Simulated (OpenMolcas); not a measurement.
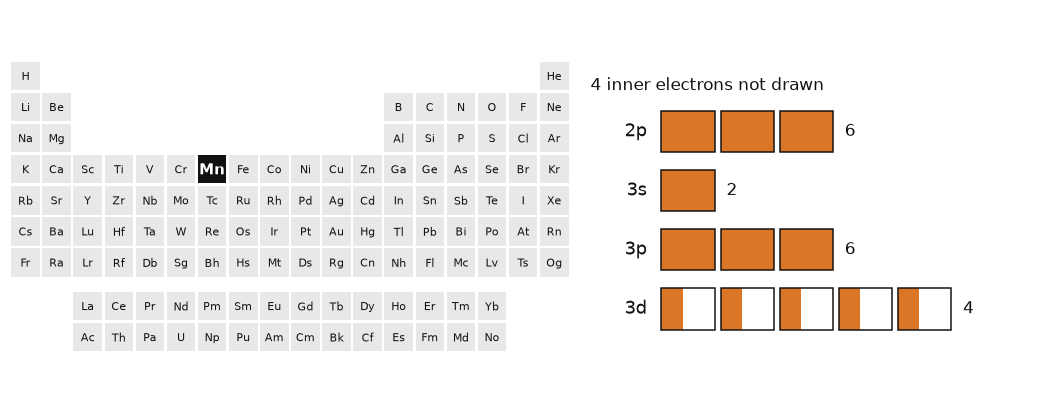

Left, the place of manganese in the periodic table; right, the outer shells of the leading configuration of the lowest level: a box for each of the 2l + 1 orbitals, shaded by the share of the shell that is filled, with the electron count at the right.

Mn³⁺: multiconfigurational calculation (part 1 of 2)

Mn³⁺, among 4 point charges of −0.5 e at 2.09 Å, tetrahedron (Td), whose field is part of the energies. Computed at this level: state-averaged CASSCF, active space 4 electrons in the shell 3d, basis ANO-RCC-VDZP, DKH2 scalar Hamiltonian, spin-orbit coupling by RASSI with atomic mean-field integrals (OpenMolcas).

Input:
```
&GATEWAY
Coord
1

Mn 0.0 0.0 0.0
Basis=ANO-RCC-VDZP
Group=NoSym
NoMove
AngMom=0.0 0.0 0.0
AMFI
XField
4 Angstrom 0
1.206662 1.206662 1.206662 -0.500000
1.206662 -1.206662 -1.206662 -0.500000
-1.206662 1.206662 -1.206662 -0.500000
-1.206662 -1.206662 1.206662 -0.500000
&SEWARD
&RASSCF
FileOrb=start.orb
Symmetry=1
Spin=5
nActEl=4 0 0
Inactive=9
Ras2=5
CIRoot=5 5 1
SDav=5
CIMx=300
Iter=120 100
PrWF=0.3
OrbListing=Nothing
MaxOrb=0
>>> COPY $Project.JobIph JOB001
&RASSCF
FileOrb=start.orb
Symmetry=1
Spin=3
nActEl=4 0 0
Inactive=9
Ras2=5
CIRoot=45 45 1
SDav=45
CIMx=300
Iter=120 100
PrWF=0.3
OrbListing=Nothing
MaxOrb=0
>>> COPY $Project.JobIph JOB002
&RASSCF
FileOrb=start.orb
Symmetry=1
Spin=1
nActEl=4 0 0
Inactive=9
Ras2=5
CIRoot=50 50 1
SDav=50
CIMx=300
Iter=120 100
PrWF=0.3
OrbListing=Nothing
MaxOrb=0
>>> COPY $Project.JobIph JOB003
&RASSI
NrOfJobIphs=3 5 45 50
1 2 3 4 5
1 2 3 4 5 6 7 8 9 10 11 12 13 14 15 16 17 18 19 20 21 22 23 24 25 26 27
28 29 30 31 32 33 34 35 36 37 38 39 40 41 42 43 44 45
1 2 3 4 5 6 7 8 9 10 11 12 13 14 15 16 17 18 19 20 21 22 23 24 25 26 27
28 29 30 31 32 33 34 35 36 37 38 39 40 41 42 43 44 45 46 47 48 49 50
IphNames
JOB001
JOB002
JOB003
EJob
SpinOrbit
DIPRint=1.0
SOCoupling=1000.0
Subsets=2
Property=9
'ANGMOM' 1 'ANGMOM' 2 'ANGMOM' 3 'MLTPL  1' 1 'MLTPL  1' 2 'MLTPL  1' 3
'AMFI' 1 'AMFI' 2 'AMFI' 3
SOProperty=3
'ANGMOM' 1 'ANGMOM' 2 'ANGMOM' 3
```

The file start.orb holds starting orbitals from an earlier step. A driver script formed the levels outside the program, from RASSI's spin-orbit matrix and the active-space energies, averaged over the components of each term or state.

Command:
```bash
OMP_NUM_THREADS=1 MOLCAS_MEM=1689 MOLCAS_PROJECT=a pymolcas a.inp > a.log  # once for each step of the input, in one work folder
```

Log (extracts):
```
--- SEWARD ---
Basis set label: MN.ANO-RCC...5S4P2D1F.

      Electronic valence basis set:
      ------------------
      Associated Effective Charge  25.000000 au
      Associated Actual Charge     25.000000 au
      Nuclear Model: Point charge

      Shell  nPrim  nBasis  Cartesian Spherical Contaminant
         s      21       5        X
         p      15       4        X
         d      10       2                 X
         f       6       1                 X
                  Relativistic Douglas-Kroll-Hess integrals:
                    - DKH order of Hamiltonian: 2
                    - DKH order of Properties : 0
                  Atomic mean-field integrals
--- RASSCF ---
Wave function specifications:
      -----------------------------

      Number of closed shell electrons          18
      Number of electrons in active shells       4
      Max number of holes in RAS1 space          0
      Max nr of electrons in RAS3 space          0
      Number of inactive orbitals                9
      Number of active orbitals                  5
      Number of secondary orbitals              20
      Spin quantum number                      2.0
      State symmetry                             1
Orbital specifications:
      -----------------------

      Symmetry species                           1
                                                 a
      Frozen orbitals                            0
      Inactive orbitals                          9
      Active orbitals                            5
      RAS1 orbitals                              0
      RAS2 orbitals                              5
      RAS3 orbitals                              0
      Secondary orbitals                        20
      Deleted orbitals                           0
      Number of basis functions                 34
      Number of CSFs                             5
      Number of root(s) required                 5
      Iter CI   SX   CI       RASSCF       Energy    max ROT     max BLB   max BLB  Level Ln srch  Step   QN
          iter iter root      energy       change     param      element    value   shift minimum  type update
 Nr of preliminary CI iterations:   1
      Total energies have been shifted. Add                -1000.00 au
        1   1    6    0  -156.73900849    0.00E+00  -1.73E-01*   8  21 1 -3.32E-01*  0.00   0.00    SX    NO
        2   1    6    0  -156.89553780   -1.57E-01* -6.06E-02    7  20 1  2.30E-01*  0.14   0.00    SX    NO
        3   1    6    0  -156.91600447   -2.05E-02* -3.77E-02    8  21 1 -8.20E-02*  0.00   0.00    SX    NO
        4   1    6    0  -156.92012802   -4.12E-03*  2.13E-02    9  22 1  5.16E-02*  0.07   0.00    SX    NO
        5   1    5    0  -156.92163243   -1.50E-03*  7.52E-03    8  21 1 -2.87E-02*  0.03   0.64    QN   YES
        6   1    4    0  -156.92232175   -6.89E-04* -1.55E-04    7  20 1 -6.66E-04*  0.04   1.02    QN   YES
        7   1    3    0  -156.92232206   -3.15E-07*  1.67E-05    9  10 1  8.71E-06   0.04   1.00    QN   YES
        8   1    3    0  -156.92232206   -4.77E-10   4.22E-06   10  19 1  3.07E-06   0.04   0.80    QN   YES
      Convergence after  8 iterations
        9   1    3    0  -156.92232206   -5.50E-11   4.22E-06    9  10 1  9.75E-07   0.04   0.80    QN   YES
      Natural orbitals and occupation numbers for root  1
      sym 1:   1.000000   0.000000   1.000000   1.000000   1.000000
      Natural orbitals and occupation numbers for root  2
      sym 1:   1.000000   1.000000   1.000000   0.000000   1.000000
      Natural orbitals and occupation numbers for root  3
      sym 1:   0.000000   1.000000   1.000000   1.000000   1.000000
::    RASSCF root number  1 Total energy:  -1156.92289751
::    RASSCF root number  2 Total energy:  -1156.92289751
::    RASSCF root number  3 Total energy:  -1156.92289751
::    RASSCF root number  4 Total energy:  -1156.92145889
::    RASSCF root number  5 Total energy:  -1156.92145889
--- RASSCF ---
Wave function specifications:
      -----------------------------

      Number of closed shell electrons          18
      Number of electrons in active shells       4
      Max number of holes in RAS1 space          0
      Max nr of electrons in RAS3 space          0
      Number of inactive orbitals                9
      Number of active orbitals                  5
      Number of secondary orbitals              20
      Spin quantum number                      1.0
      State symmetry                             1
Orbital specifications:
      -----------------------

      Symmetry species                           1
                                                 a
      Frozen orbitals                            0
      Inactive orbitals                          9
      Active orbitals                            5
      RAS1 orbitals                              0
      RAS2 orbitals                              5
      RAS3 orbitals                              0
      Secondary orbitals                        20
      Deleted orbitals                           0
      Number of basis functions                 34
      Number of CSFs                            45
      Number of root(s) required                45
      Iter CI   SX   CI       RASSCF       Energy    max ROT     max BLB   max BLB  Level Ln srch  Step   QN
          iter iter root      energy       change     param      element    value   shift minimum  type update
 Nr of preliminary CI iterations:   1
      Total energies have been shifted. Add                -1000.00 au
        1   1    5    0  -156.75800745    0.00E+00   1.72E-02   12  25 1 -1.80E-02*  0.04   0.00    SX    NO
        2   1    5    0  -156.75898448   -9.77E-04* -6.46E-03    9  20 1 -2.02E-02*  0.02   0.00    SX    NO
        3   1    5    0  -156.75914370   -1.59E-04*  4.31E-03    9  20 1  9.45E-03*  0.03   0.00    SX    NO
        4   1    5    0  -156.75919780   -5.41E-05* -2.48E-03    9  20 1 -5.90E-03*  0.02   0.00    SX    NO
        5   1    5    0  -156.75921630   -1.85E-05*  9.24E-04    9  20 1  3.45E-03*  0.03   0.63    QN   YES
        6   1    3    0  -156.75922633   -1.00E-05* -6.38E-06    9  20 1  1.44E-05   0.03   1.01    QN   YES
        7   1    2    0  -156.75922633   -3.48E-10   1.37E-07    9  20 1 -6.85E-07   0.03   1.01    QN   YES
      Convergence after  7 iterations
        8   1    2    0  -156.75922633    0.00E+00   1.37E-07    9  20 1 -9.23E-08   0.03   1.01    QN   YES
      Natural orbitals and occupation numbers for root  1
      sym 1:   0.599156   0.582073   0.998712   0.598741   1.221318
      Natural orbitals and occupation numbers for root  2
      sym 1:   0.586917   0.596749   1.177562   0.593917   1.044855
      Natural orbitals and occupation numbers for root  3
      sym 1:   0.587251   0.596656   1.176596   0.593610   1.045886
::    RASSCF root number  1 Total energy:  -1156.81665826
::    RASSCF root number  2 Total energy:  -1156.81665826
::    RASSCF root number  3 Total energy:  -1156.81665826
::    RASSCF root number  4 Total energy:  -1156.81622563
::    RASSCF root number  5 Total energy:  -1156.81622563
::    RASSCF root number  6 Total energy:  -1156.81622563
::    RASSCF root number  7 Total energy:  -1156.81516951
::    RASSCF root number  8 Total energy:  -1156.81516951
::    RASSCF root number  9 Total energy:  -1156.81508192
::    RASSCF root number 10 Total energy:  -1156.81508192
::    RASSCF root number 11 Total energy:  -1156.81508192
::    RASSCF root number 12 Total energy:  -1156.80368556
::    RASSCF root number 13 Total energy:  -1156.80368556
::    RASSCF root number 14 Total energy:  -1156.80368556
::    RASSCF root number 15 Total energy:  -1156.80006328
::    RASSCF root number 16 Total energy:  -1156.80006328
::    RASSCF root number 17 Total energy:  -1156.80006328
::    RASSCF root number 18 Total energy:  -1156.79989130
::    RASSCF root number 19 Total energy:  -1156.79989130
::    RASSCF root number 20 Total energy:  -1156.79989130
::    RASSCF root number 21 Total energy:  -1156.79931201
::    RASSCF root number 22 Total energy:  -1156.78880064
::    RASSCF root number 23 Total energy:  -1156.78880064
::    RASSCF root number 24 Total energy:  -1156.78880064
::    RASSCF root number 25 Total energy:  -1156.78778512
::    RASSCF root number 26 Total energy:  -1156.78778512
::    RASSCF root number 27 Total energy:  -1156.78735690
::    RASSCF root number 28 Total energy:  -1156.78735690
::    RASSCF root number 29 Total energy:  -1156.78735690
::    RASSCF root number 30 Total energy:  -1156.78693182
--- RASSCF ---
Wave function specifications:
      -----------------------------

      Number of closed shell electrons          18
      Number of electrons in active shells       4
      Max number of holes in RAS1 space          0
      Max nr of electrons in RAS3 space          0
      Number of inactive orbitals                9
      Number of active orbitals                  5
      Number of secondary orbitals              20
      Spin quantum number                      0.0
      State symmetry                             1
Orbital specifications:
      -----------------------

      Symmetry species                           1
                                                 a
      Frozen orbitals                            0
      Inactive orbitals                          9
      Active orbitals                            5
      RAS1 orbitals                              0
      RAS2 orbitals                              5
      RAS3 orbitals                              0
      Secondary orbitals                        20
      Deleted orbitals                           0
      Number of basis functions                 34
      Number of CSFs                            50
      Number of root(s) required                50
      Iter CI   SX   CI       RASSCF       Energy    max ROT     max BLB   max BLB  Level Ln srch  Step   QN
          iter iter root      energy       change     param      element    value   shift minimum  type update
 Nr of preliminary CI iterations:   1
      Total energies have been shifted. Add                -1000.00 au
        1   1    5    0  -156.67829015    0.00E+00  -8.23E-03   12  25 1 -8.60E-03*  0.03   0.00    SX    NO
        2   1    5    0  -156.67853350   -2.43E-04* -3.17E-03    9  20 1 -1.03E-02*  0.01   0.00    SX    NO
        3   1    5    0  -156.67857503   -4.15E-05* -2.13E-03    9  20 1  4.92E-03*  0.02   0.00    SX    NO
        4   1    5    0  -156.67858938   -1.43E-05* -1.24E-03    9  20 1 -3.10E-03*  0.02   0.00    SX    NO
        5   1    5    0  -156.67859447   -5.08E-06*  4.68E-04    9  20 1  1.84E-03*  0.02   0.62    QN   YES
        6   1    3    0  -156.67859732   -2.86E-06* -1.89E-06    9  20 1  3.36E-06   0.02   1.00    QN   YES
        7   1    2    0  -156.67859732   -3.32E-11  -6.28E-08    9  20 1 -2.99E-07   0.02   1.02    QN   YES
      Convergence after  7 iterations
        8   1    2    0  -156.67859732   -2.05E-12  -6.28E-08    9  20 1 -4.00E-08   0.02   1.02    QN   YES
      Natural orbitals and occupation numbers for root  1
      sym 1:   1.388136   0.407909   1.388136   0.407909   0.407909
      Natural orbitals and occupation numbers for root  2
      sym 1:   0.875787   1.308218   1.091921   0.230812   0.493263
      Natural orbitals and occupation numbers for root  3
      sym 1:   1.250288   0.181876   1.154555   0.622582   0.790699
::    RASSCF root number  1 Total energy:  -1156.76432734
::    RASSCF root number  2 Total energy:  -1156.76387880
::    RASSCF root number  3 Total energy:  -1156.76387880
::    RASSCF root number  4 Total energy:  -1156.76387880
::    RASSCF root number  5 Total energy:  -1156.76341601
::    RASSCF root number  6 Total energy:  -1156.76341601
::    RASSCF root number  7 Total energy:  -1156.76341601
::    RASSCF root number  8 Total energy:  -1156.76217700
::    RASSCF root number  9 Total energy:  -1156.76188058
::    RASSCF root number 10 Total energy:  -1156.76188058
::    RASSCF root number 11 Total energy:  -1156.76188058
::    RASSCF root number 12 Total energy:  -1156.76181343
::    RASSCF root number 13 Total energy:  -1156.76181343
::    RASSCF root number 14 Total energy:  -1156.75541271
::    RASSCF root number 15 Total energy:  -1156.75478554
::    RASSCF root number 16 Total energy:  -1156.75478554
::    RASSCF root number 17 Total energy:  -1156.75478554
::    RASSCF root number 18 Total energy:  -1156.75435951
::    RASSCF root number 19 Total energy:  -1156.75435951
::    RASSCF root number 20 Total energy:  -1156.75284969
::    RASSCF root number 21 Total energy:  -1156.75284969
::    RASSCF root number 22 Total energy:  -1156.75284969
::    RASSCF root number 23 Total energy:  -1156.72658537
::    RASSCF root number 24 Total energy:  -1156.71354681
::    RASSCF root number 25 Total energy:  -1156.71354681
::    RASSCF root number 26 Total energy:  -1156.71354681
::    RASSCF root number 27 Total energy:  -1156.71170944
::    RASSCF root number 28 Total energy:  -1156.71170944
::    RASSCF root number 29 Total energy:  -1156.68014887
::    RASSCF root number 30 Total energy:  -1156.67987479
```

(Continued in part 2.) Outcome of the run: converged.

Timing: the OpenMolcas run behind this took 21 s of wall time on one thread of Arm Neoverse V2. The host was shared with other jobs, which can slow a run.
